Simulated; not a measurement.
# Density of states of 1T-GeI₂ monolayer stretched by 3 %

1T-GeI₂ monolayer stretched by 3 %; a = 4.254 Å in the plane. Computed with PBEsol (a plane-wave cutoff of 420 eV and 6 × 6 × 1 k-points). The curves are smoothed (Gaussian, σ = 0.22 eV). Zero is the top of the valence band.

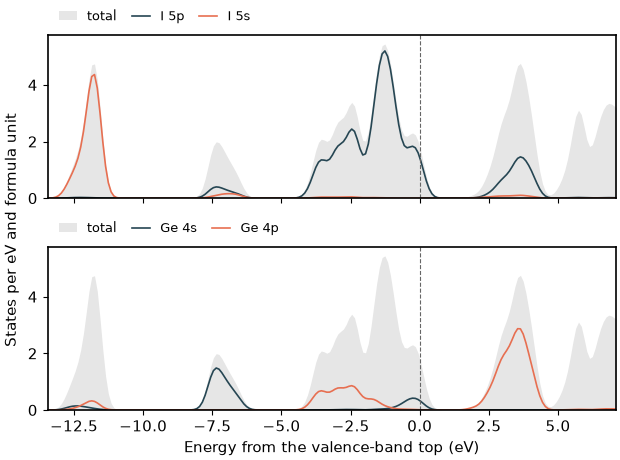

## Questions

1. What are the lowest empty states made of?
2. Where in the plot is the highest peak of filled states, and what makes it?
3. Which shell gives the states between −12.9 and −11.5 eV, and how many electrons per formula unit do they hold?
4. What are the highest filled states made of?

## Answers

1. Mainly Ge 4p (67 %) with I 5p (24 %), counted over 1.5 eV from the edge.
2. Near −1.3 eV; nearly all I 5p (97 %).
3. Mainly I 5s (89 %); 4 electrons.
4. Mainly I 5p (85 %) with Ge 4s (13 %), counted over the uppermost 1 eV.

PBEsol as a rule gives too small a gap. The run has no spin–orbit coupling, which matters for I.

Cost of the run (SCF, states at listed k-points and DOS, PBEsol, GeI2, 3 atoms, k-mesh 6×6×1, cutoff 420 eV): 5.8 s of wall time on 4 threads of Arm Neoverse V1, shared host.
